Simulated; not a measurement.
**AlRh with Si on a Al site: spectral function in the small cell's zone**

Wanted: the spectral function A(k,E) of AlRh with Si on a Al site along the parent's path.

Main program and level: unnamed code; DFT, r2SCAN, plane-wave PAW, default files, scalar-relativistic.

**1. The host crystal**

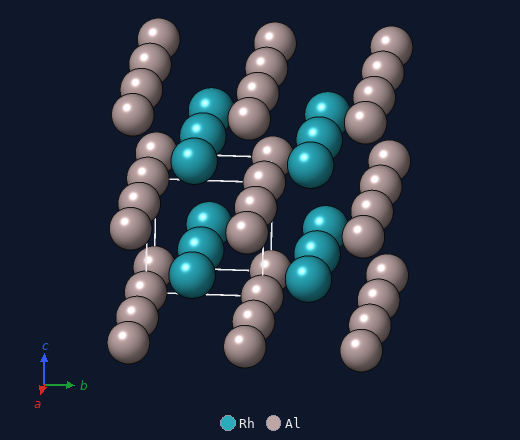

The cell as given, slightly off an axis (rhodium blue, aluminium light grey). 3×2×2 cells are drawn. Some periodic images of atoms are drawn too.

**2. The host crystal**

The perfect host is the reference for the supercell.

input.yaml

```yaml
crystal:
  lattice:
    - [2.97732247, 0.0, 0.0]
    - [0.0, 2.97732247, 0.0]
    - [0.0, 0.0, 2.97732247]
  atoms:
    - { symbol: Rh, position: [0.5, 0.5, 0.5] }
    - { symbol: Al, position: [0.0, 0.0, 0.0] }
kpoints:
  mp_grid: { grid: [14, 14, 14] }
  band_path:
    path:
      - [[0.0, 0.0, 0.0], [0.0, 0.5, 0.0], [0.5, 0.5, 0.0], [0.0, 0.0, 0.0], [0.5, 0.5, 0.5], [0.0, 0.5, 0.0]]
      - [[0.5, 0.5, 0.5], [0.5, 0.5, 0.0]]
    npoints: 11
scf:
  occupations: { method: fermi_dirac, width: 0.05 }
  n_extra_bands: 12
hamiltonian:
  xc: r2scan
  pseudopotentials: { kind: paw }
output:
  forces: true
  stress: true
  dos:
    projected: true
    de: 0.05
    e_range: [-30, 12]
    nscf_kmesh: { grid: [18, 18, 18] }
  fatbands: true
```

Launch:

```sh
$ dft run input.yaml --threads 4 --pin off --max-ram 10240MiB --backend cpu --events-out ev --progress --plain --runs-dir out
```

Numbers of over 12 decimals in the logs are rounded to 6 here.

The program printed:

```text
scf.n_extra_bands = 12 over 10 filled bands (N_el = 20.0): the run solves 22 bands
Engine: dft, x86_64-unknown-linux-gnu
Pseudopotentials: kind: paw
Pseudopotential: Rh, paw, valence charge 17, recommended cutoff 500 eV (meta_gga), Rh.paw
Pseudopotential: Al, paw, valence charge 3, recommended cutoff 500 eV (meta_gga), Al.paw
Functional definition: r2SCAN
  parameter k0 = 0.174
  parameter k1 = 0.065
  parameter a1 = 4.9479
  exchange = r2scan_x(k0 = k0, k1 = k1, a1 = a1)
  correlation = r2scan_c
Crystal: 2 atoms, lattice volume = 26.392 Å³
Basis set: ecut = 500 eV, 691 PW (Γ), exchange–correlation on 96×96×96 points (64 copies of the dense FFT grid, shifted against one another)
Bands: 22, of which v1, the nominal top of the filled ones, is band 10 counted from 1 (9 counted from 0)
Symmetry: 48 space group operations
Space group: Pm-3m (ITA 221), of the structure as read, at distance tolerance 3.0e-5 Å
k-points: 120 of 2744
Non-local potential: Rh, projectors of the file, l = 0: 3, l = 1: 2, l = 2: 2, l = 3: 1
Non-local potential: Al, projectors of the file, l = 0: 2, l = 1: 2, l = 2: 1
PAW form: soft (Blöchl's): semilocal exchange-correlation on the pseudo side does not see the compensation charge
PAW frozen core: Rh, regenerated for the run's functional (the file was generated under x = pbe(κ = 0.804, μ = 0.219515), c = pbe(β = 0.066725))
PAW frozen core: Al, regenerated for the run's functional (the file was generated under x = pbe(κ = 0.804, μ = 0.219515), c = pbe(β = 0.066725))
PAW one-centre angular grid: Rh, 590 points (default); XC on 160 Gauss nodes
PAW one-centre angular grid: Al, 302 points (default); XC on 160 Gauss nodes
Initial density: superposition of atomic densities (neutral atoms: chi_scale 0, normalization atom), corrected by the library's trained network
Initial wavefunctions: pseudopotential atomic-orbital guess
Functional: x = r2scan, c = r2scan; τ floored in thin density (d = 2e-4 eV/Å³)
SCF iter   1: F=—  HF=-6958.001580 eV  |F-HF|=—  |Δ(HF+E_count)|=         —  Δρ=7.77e-3  dr2=1.05e-2  dr2_τ=2.30e-2  ethr=1.77e-3  ⟨swp⟩=5.3  Hψ=12637  notcnv=0  defer=222
preconditioner: auto → none  [insulator: Δε(μ)=0.146 eV  Ē_g=18.735 eV  σ=0.050 eV  W_gap=0.60  n_scr=6 (ndim 8)  ℏωp=25.0 eV  f_vac=0.000  D(μ)=0.28/eV (n_scr^D=0)  ε∞_Penn≈2.8]
SCF iter   2: F=—  HF=-6958.020846 eV  |F-HF|=—  |Δ(HF+E_count)|=   1.93e-2  Δρ=5.25e-3  dr2=3.95e-3  dr2_τ=5.24e-4  ethr=5.25e-5  ⟨swp⟩=2.0  Hψ=5131  notcnv=0  defer=629
SCF iter   3: F=—  HF=-6958.020766 eV  |F-HF|=—  |Δ(HF+E_count)|=   8.00e-5  Δρ=2.90e-3  dr2=2.85e-3  dr2_τ=2.21e-4  ethr=1.98e-5  ⟨swp⟩=2.1  Hψ=3631  notcnv=0  defer=629
SCF iter   4: F=—  HF=-6958.020198 eV  |F-HF|=—  |Δ(HF+E_count)|=   5.68e-4  Δρ=4.50e-4  dr2=4.07e-5  dr2_τ=2.08e-6  ethr=1.43e-5  ⟨swp⟩=1.8  Hψ=2371  notcnv=0  defer=629
SCF iter   5: F=—  HF=-6958.020197 eV  |F-HF|=—  |Δ(HF+E_count)|=   1.32e-6  Δρ=1.57e-4  dr2=2.52e-6  dr2_τ=3.10e-7  ethr=2.03e-7  ⟨swp⟩=2.1  Hψ=2536  notcnv=0  defer=629
SCF iter   6: F=-6958.020198 eV  HF=-6958.020198 eV  |F-HF|=1.29e-8  |Δ(HF+E_count)|=   1.51e-6  Δρ=2.27e-5  dr2=8.27e-8  dr2_τ=7.08e-9  ethr=5.00e-10  ⟨swp⟩=8.1  Hψ=14068  notcnv=0
SCF 1 converged in 6 iterations: F = -6958.020198 eV  dr2 = 8.27e-8
  greatest PAW one-centre occupation: 1.000 electrons in one spin orbital (limit 2), on the Rh atom at site 0 (counted from 0), in its partial waves of l = 1
NSCF: frozen V_eff on 68 k-points
NSCF: frozen V_eff on 220 k-points
SCF converged after 6 iterations
Free energy (F): -6958.020198 eV
Harris-Foulkes:  -6958.020198 eV  (|F-HF|=1.29e-8)
Internal energy: -6958.017593 eV  (E = F + TS)
E sigma→0 (E₀):  -6958.018895 eV
Entropy (-TS):   -0.002605 eV (-1.303 meV/atom)
Fermi energy:    17.047907 eV
--- Per-component energies (eV) ---
  E_band       = -163.111907
  E_kinetic    = 602.748702
  E_local      = -2172.082415  (includes V_loc(G=0)·N_el)
  E_nonlocal   = 364.666356
  E_hartree    = 823.903372
  E_xc         = -256.154085
  E_vxc        = -350.034562  (∫ρ·V_xc dr)
  E_paw        = -4078.224756  (= ΣΔE_a)
  E_vpaw       = -279.546938  (= ΣTr[D̂ρ^β])
  E_aug_tail   = 0.000632  (compensation charges beyond the density's cutoff)
  E_vtau       = 23.339005  (kinetic-family band-sum trace: ∫τ·v_τ [+ j·A + Jᵃ·Aᵃ] dr)
  E_ewald      = -2242.445331
  E_core_change = -0.430067  (= ΣΔE_core)
  E_smearing   = -0.002605  (= −TS)
  E_closure    = -0.000000  (closes the sum)
  Σ components = -6958.020198   (vs F -6958.020198, Δ=0.00e0)
--- Forces (eV/Å), atoms counted from 1 ---
  atom   1  Rh    -0.00000000     0.00000000     0.00000000
  atom   2  Al    -0.00000000     0.00000000    -0.00000000
  max |Σ_I F_I| component: 1.06e-29 eV/Å
--- Stress (GPa, compression-positive) ---
        0.020144      -0.000000       0.000000
       -0.000000       0.020144       0.000000
        0.000000       0.000000       0.020144
  P = ⅓ Tr σ = 0.0201 GPa (0.201 kbar)
--- Band table (eV; the first three rows and the last of 120) ---
  k-point 0: bands = [... 6 lower, 11.8311, 15.1629, 15.1629, 15.1629, 22.4583, 22.4583, 22.4583, 26.9602, ... 8 higher]
  k-point 1: bands = [... 6 lower, 11.8649, 15.0620, 15.0620, 15.1733, 21.8575, 22.6424, 22.6424, 26.7854, ... 8 higher]
  k-point 2: bands = [... 6 lower, 11.9589, 14.7982, 14.7982, 15.2025, 20.6251, 23.1556, 23.1556, 26.3142, ... 8 higher]
  k-point 119: bands = [... 6 lower, 10.7583, 16.5726, 16.5726, 19.3762, 20.0009, 20.0009, 20.0009, 24.0428, ... 8 higher]
```

Elapsed: 3.9 s, on 4 threads of AMD EPYC 7B13 (Zen 3), shared host; peak memory 0.5 GiB; 14 s of CPU time.

In the SCF lines HF is the Harris–Foulkes energy and dr2 the Hartree energy of the density residual, in eV; the loop may stop once dr2 is under the threshold and the program's other checks hold. Hψ counts applications of the Hamiltonian.

This step gave:

```
free energy                                    : -6958.0202 eV
energy at zero smearing                        : -6958.0189 eV
smearing term TS                               : 0.002605 eV
Fermi energy                                   : 17.05 eV
symmetry operations                            : 48
pressure                                       : 0.02014 GPa
zero of energy                                 : Fermi level
share of occupied states in no projected shell : 0.0105 of the occupied states in the window
DOS at the Fermi level                         : 0.4119 states/eV/cell
```

The electronic bands at the labelled points (eV, zero at the Fermi level; # counts the bands kept):

```csv
point,#3,#4,#5,#6,#7,#8,#9
Γ,-5.24,-1.90,-1.90,-1.90,5.39,5.39,5.39
X,-4.48,-3.47,-3.47,-1.69,0.30,6.84,10.44
M,-3.10,-3.10,-2.77,-2.77,-0.57,3.67,4.73
Γ,-5.24,-1.90,-1.90,-1.90,5.39,5.39,5.39
R,-6.31,-0.49,-0.49,2.31,2.94,2.94,2.94
X,-4.48,-3.47,-3.47,-1.69,0.30,6.84,10.44
jump to R,-6.31,-0.49,-0.49,2.31,2.94,2.94,2.94
M,-3.10,-3.10,-2.77,-2.77,-0.57,3.67,4.73
```

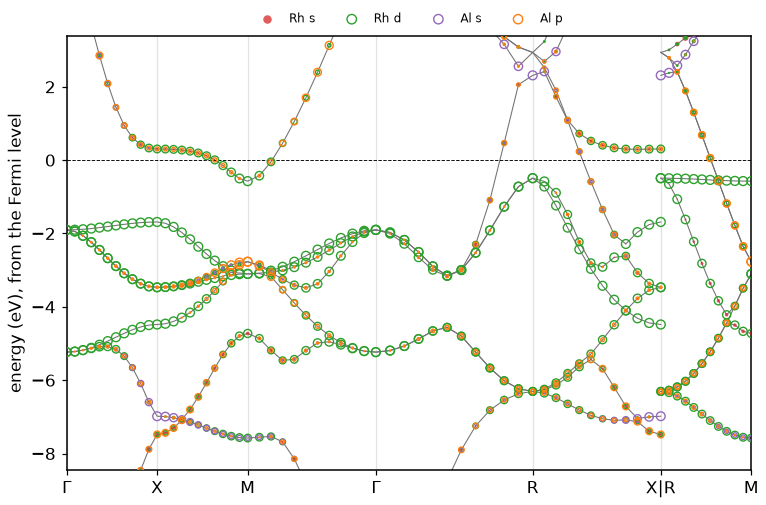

Electronic bands along the path; dots are coloured as in the legend, and their area grows with the weight.

The spectra weight each projected shell by its atomic cross section (Dirac–Hartree–Slater) and angular factor, for unpolarised light with the analyser at 60° from the beam. Broadening, on top of any smearing of the DOS itself: a Gaussian of 0.3 eV and a Lorentzian of 0.2 eV plus 0.03 times the binding energy (full widths), Fermi edge at 20 K. Curves are cut 10 eV under the photon energy, above any shell that the free atom's threshold puts out of reach, or at the lower edge of the window: 11.2 eV at 21.2 eV, 12.9 eV at 40.8 eV, 12.9 eV at 1253.6 eV, 12.9 eV at 1486.7 eV and 12.9 eV at 5414.7 eV. Dipole terms alone, which is rough above 3 keV; no background, satellites or final-state effects.

Share of each shell in the spectrum's area (%), by photon energy:

```csv
shell,21.2 eV,40.8 eV,1253.6 eV,1486.7 eV,5414.7 eV
Rh 5s,0.0,0.0,0.8,0.9,4.6
Rh 4d,98.9,98.7,96.6,96.4,89.9
Al 3s,0.5,0.4,1.9,2.1,4.7
```

Cross sections used, in Mb an electron:

```csv
shell,21.2 eV,40.8 eV,1253.6 eV,1486.7 eV,5414.7 eV
Rh 5s,0.015,0.024,3.5e-4,2.5e-4,2.2e-5
Rh 4d,3.0,3.3,0.0024,0.0015,2.4e-5
Al 3s,0.15,0.15,5.1e-4,3.5e-4,1.3e-5
```

The DOS rests on a finite mesh, so a small value at the Fermi level is uncertain. At the Fermi level the DOS is 0.41 states/eV a cell, and on the broadened curves Rh 4d holds 63 % of the total there.

**3. Relaxing the atoms**

System of this step: Al7SiRh8. The cell holds 16 atoms: 8 Rh, 7 Al and 1 Si. Cell: a = 5.955 Å, b = 5.955 Å, c = 5.955 Å, α = 90.0°, β = 90.0°, γ = 90.0°. It derives from AlRh. How the cell was made: dopant; site: Al; dopant: Si. Nearest the centre at fractional (0.500, 0.000, 0.000): Si13 at 0.00 Å, Rh5 at 2.58 Å, Rh3 at 2.58 Å, Rh1 at 2.58 Å, Rh7 at 2.58 Å, Rh6 at 2.58 Å, Rh8 at 2.58 Å, Rh2 at 2.58 Å.

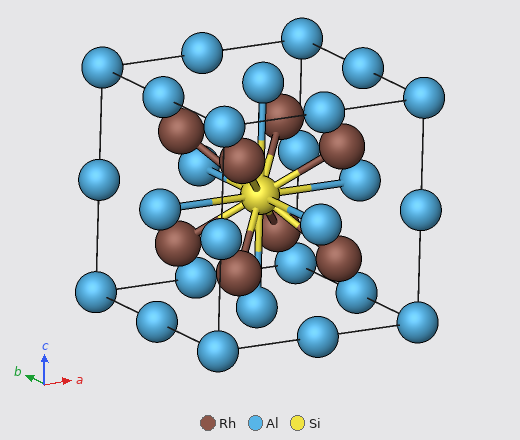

The cell of this step (rhodium brown, aluminium blue, silicon yellow). Some periodic images of atoms are drawn too.

Atoms near a foreign or missing neighbour move off the ideal sites, so they are relaxed first.

input.yaml

```yaml
crystal:
  lattice:
    - [5.95464494, 0.0, 0.0]
    - [0.0, 5.95464494, 0.0]
    - [0.0, 0.0, 5.95464494]
  atoms:
    - { symbol: Rh, position: [0.25, 0.25, 0.25] }
    - { symbol: Rh, position: [0.25, 0.25, 0.75] }
    - { symbol: Rh, position: [0.25, 0.75, 0.25] }
    - { symbol: Rh, position: [0.25, 0.75, 0.75] }
    - { symbol: Rh, position: [0.75, 0.25, 0.25] }
    - { symbol: Rh, position: [0.75, 0.25, 0.75] }
    - { symbol: Rh, position: [0.75, 0.75, 0.25] }
    - { symbol: Rh, position: [0.75, 0.75, 0.75] }
    - { symbol: Al, position: [0.0, 0.0, 0.0] }
    - { symbol: Al, position: [0.0, 0.0, 0.5] }
    - { symbol: Al, position: [0.0, 0.5, 0.0] }
    - { symbol: Al, position: [0.0, 0.5, 0.5] }
    - { symbol: Si, position: [0.5, 0.0, 0.0] }
    - { symbol: Al, position: [0.5, 0.0, 0.5] }
    - { symbol: Al, position: [0.5, 0.5, 0.0] }
    - { symbol: Al, position: [0.5, 0.5, 0.5] }
kpoints:
  mp_grid: { grid: [6, 6, 6] }
scf:
  occupations: { method: fermi_dirac, width: 0.05 }
  n_extra_bands: 18
hamiltonian:
  xc: r2scan
  pseudopotentials: { kind: paw }
output:
  forces: true
relax:
  f_tol: 0.04
  max_steps: 40
```

The program printed:

```text
[...]
Crystal: 16 atoms, lattice volume = 211.139 Å³
Basis set: ecut = 500 eV, 5377 PW (Γ), exchange–correlation on 180×180×180 points (64 copies of the dense FFT grid, shifted against one another)
Bands: 99, of which v1, the nominal top of the filled ones, is band 81 counted from 1 (80 counted from 0)
Symmetry: 48 space group operations
[...]
k-points: 20 of 216
[...]
SCF iter   1: F=—  HF=-55761.423021 eV  |F-HF|=—  |Δ(HF+E_count)|=         —  Δρ=8.48e-3  dr2=1.57e-1  dr2_τ=1.77e-1  ethr=1.77e-3  ⟨swp⟩=7.5  Hψ=8085  notcnv=0  defer=26
[...]
SCF iter   6: F=-55761.548302 eV  HF=-55761.548304 eV  |F-HF|=1.97e-6  |Δ(HF+E_count)|=   7.84e-6  Δρ=3.34e-5  dr2=2.97e-6  dr2_τ=1.78e-7  ethr=1.67e-8  ⟨swp⟩=3.0  Hψ=5128  notcnv=0
SCF 1 converged in 6 iterations: F = -55761.548302 eV  dr2 = 2.97e-6
[...]
relax step   1: F+E_penalty+E_count = -55761.54830188 eV  Δ(F+E_penalty+E_count) = +0.000e0 eV  max|allowed force component| = 3.493e-1 eV/Å  Δτ_max = 0.0000 Å  (6 SCF iters, dr2 threshold 4.00e-5 eV, accepted)
[...]
iter 1 solved again at ethr=7.59e-5 eV; its pass at ethr=3.10e-3 eV (dr2=1.22e-1 eV) is discarded
[...]
SCF iter   7: F=-55761.625104 eV  HF=-55761.625105 eV  |F-HF|=4.20e-7  |Δ(HF+E_count)|=   1.73e-6  Δρ=2.82e-5  dr2=1.67e-6  dr2_τ=9.29e-8  ethr=4.74e-9  ⟨swp⟩=4.0  Hψ=5935  notcnv=0
SCF 2 converged in 7 iterations: F = -55761.625104 eV  dr2 = 1.67e-6
[...]
relax step   2: F+E_penalty+E_count = -55761.62510442 eV  Δ(F+E_penalty+E_count) = -7.680e-2 eV  max|allowed force component| = 7.867e-2 eV/Å  Δτ_max = 0.0408 Å  (7 SCF iters, dr2 threshold 7.63e-6 eV, accepted)
SCF iter   1: F=—  HF=-55761.597519 eV  |F-HF|=—  |Δ(HF+E_count)|=         —  Δρ=1.30e-3  dr2=3.82e-3  dr2_τ=7.48e-2  ethr=2.47e-5  ⟨swp⟩=3.9  Hψ=3829  notcnv=0  defer=147
[...]
SCF iter   7: F=-55761.629130 eV  HF=-55761.629130 eV  |F-HF|=5.87e-9  |Δ(HF+E_count)|=   5.87e-8  Δρ=4.57e-6  dr2=4.18e-8  dr2_τ=2.95e-9  ethr=6.21e-11  ⟨swp⟩=4.0  Hψ=6263  notcnv=0
SCF 3 converged in 7 iterations: F = -55761.629130 eV  dr2 = 4.18e-8
[...]
relax step   3: F+E_penalty+E_count = -55761.62912953 eV  Δ(F+E_penalty+E_count) = -4.025e-3 eV  max|allowed force component| = 4.705e-4 eV/Å  Δτ_max = 0.0075 Å  (7 SCF iters, accepted)
[...]
SCF iter   2: F=-55761.629130 eV  HF=-55761.629130 eV  |F-HF|=2.10e-9  |Δ(HF+E_count)|=   2.98e-9  Δρ=2.97e-6  dr2=1.71e-8  dr2_τ=1.16e-9  ethr=2.60e-11  ⟨swp⟩=3.0  Hψ=4651  notcnv=0
SCF 4 converged in 2 iterations: F = -55761.629130 eV  dr2 = 1.71e-8
[...]
SCF converged after 2 iterations
Free energy (F): -55761.629130 eV
[...]
Internal energy: -55761.573059 eV  (E = F + TS)
E sigma→0 (E₀):  -55761.601094 eV
Entropy (-TS):   -0.056071 eV (-3.504 meV/atom)
Fermi energy:    17.318177 eV
[...]
--- Forces (eV/Å), atoms counted from 1 ---
  atom   1  Rh     0.00044614    -0.00044614    -0.00044614
  atom   2  Rh     0.00044614    -0.00044614     0.00044614
  atom   3  Rh     0.00044614     0.00044614    -0.00044614
  atom   4  Rh     0.00044614     0.00044614     0.00044614
  atom   5  Rh    -0.00044614    -0.00044614    -0.00044614
  atom   6  Rh    -0.00044614    -0.00044614     0.00044614
  atom   7  Rh    -0.00044614     0.00044614    -0.00044614
  atom   8  Rh    -0.00044614     0.00044614     0.00044614
  atom   9  Al     0.00000000    -0.00000000     0.00000000
  atom  10  Al    -0.00000000     0.00000000     0.00000000
  atom  11  Al    -0.00000000     0.00000000     0.00000000
  atom  12  Al     0.00000000    -0.00000000    -0.00000000
  atom  13  Si     0.00000000     0.00000000     0.00000000
  atom  14  Al    -0.00000000     0.00000000    -0.00000000
  atom  15  Al    -0.00000000    -0.00000000     0.00000000
  atom  16  Al    -0.00000000     0.00000000    -0.00000000
  max |Σ_I F_I| component: 3.31e-18 eV/Å
--- Relaxed structure (3 steps of the walk, 3 accepted, 0 SCFs on fresh bases) ---
  F+E_penalty+E_count = -55761.62912953 eV   max|allowed force component| = 4.705e-4 eV/Å
  atoms:
    - { symbol: Rh, position: [0.253229, 0.246771, 0.246771] }
    - { symbol: Rh, position: [0.253229, 0.246771, 0.753229] }
    - { symbol: Rh, position: [0.253229, 0.753229, 0.246771] }
    - { symbol: Rh, position: [0.253229, 0.753229, 0.753229] }
    - { symbol: Rh, position: [0.746771, 0.246771, 0.246771] }
    - { symbol: Rh, position: [0.746771, 0.246771, 0.753229] }
    - { symbol: Rh, position: [0.746771, 0.753229, 0.246771] }
    - { symbol: Rh, position: [0.746771, 0.753229, 0.753229] }
    - { symbol: Al, position: [0, 0, 0] }
    - { symbol: Al, position: [0, 0, 0.5] }
    - { symbol: Al, position: [0, 0.5, 0] }
    - { symbol: Al, position: [0, 0.5, 0.5] }
    - { symbol: Si, position: [0.5, 0, 0] }
    - { symbol: Al, position: [0.5, 0, 0.5] }
    - { symbol: Al, position: [0.5, 0.5, 0] }
    - { symbol: Al, position: [0.5, 0.5, 0.5] }
```

Elapsed: 23 s, on 4 threads; peak memory 1.5 GiB.

This run has no spin polarisation although its electron count is odd.

The steps of the relaxation:

```csv
step,energy less that of the first step (eV),largest force component (eV/Å)
1,0.0000,0.3493
2,-0.0768,0.0787
3,-0.0808,0.0005
```

The run keeps the 48 symmetry operations that it works with, so distortions that break them were not tested.

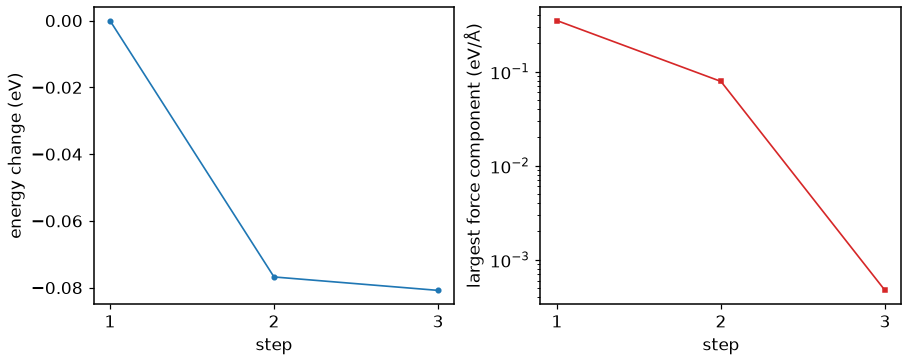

Energy and largest force along the relaxation.

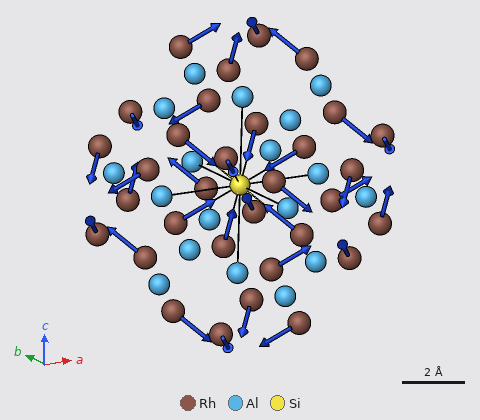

Displacements in the relaxation near the centre, exaggerated; the longest in the cell stands for 0.03 Å. Bonds to atoms that aren't drawn are left out.

The atoms that moved most (Å):

```csv
atom,dx,dy,dz,length
Rh6,-0.019,-0.019,0.019,0.033
Rh7,-0.019,0.019,-0.019,0.033
Rh5,-0.019,-0.019,-0.019,0.033
Rh1,0.019,-0.019,-0.019,0.033
Rh4,0.019,0.019,0.019,0.033
Rh3,0.019,0.019,-0.019,0.033
Rh2,0.019,-0.019,0.019,0.033
Rh8,-0.019,0.019,0.019,0.033
```

Numbers from this step:

```yaml
free_energy: -55761.6291 eV
energy_at_zero_smearing: -55761.6011 eV
smearing_term_ts: 0.05607 eV
fermi_energy: 17.32 eV
```

The relaxation ends 5.1 meV an atom lower, with a largest force component of 4.7e-4 eV/Å.

[end of part 1 of 2]

[Logs are printed without paths, hosts, clocks, repeated set-up lines and the standing remarks that a program may print on its own settings, such as how far it seeks lower states.]

[Hosts, paths, dates, database ids (printed as entryN), source tags and the programs' standing remarks are cut or masked in the printed files.]

[Maps of the electrostatic potential energy from the program leave out the sawtooth potential of an applied field or a dipole correction, so their vacuum need not be flat; work functions include it.]
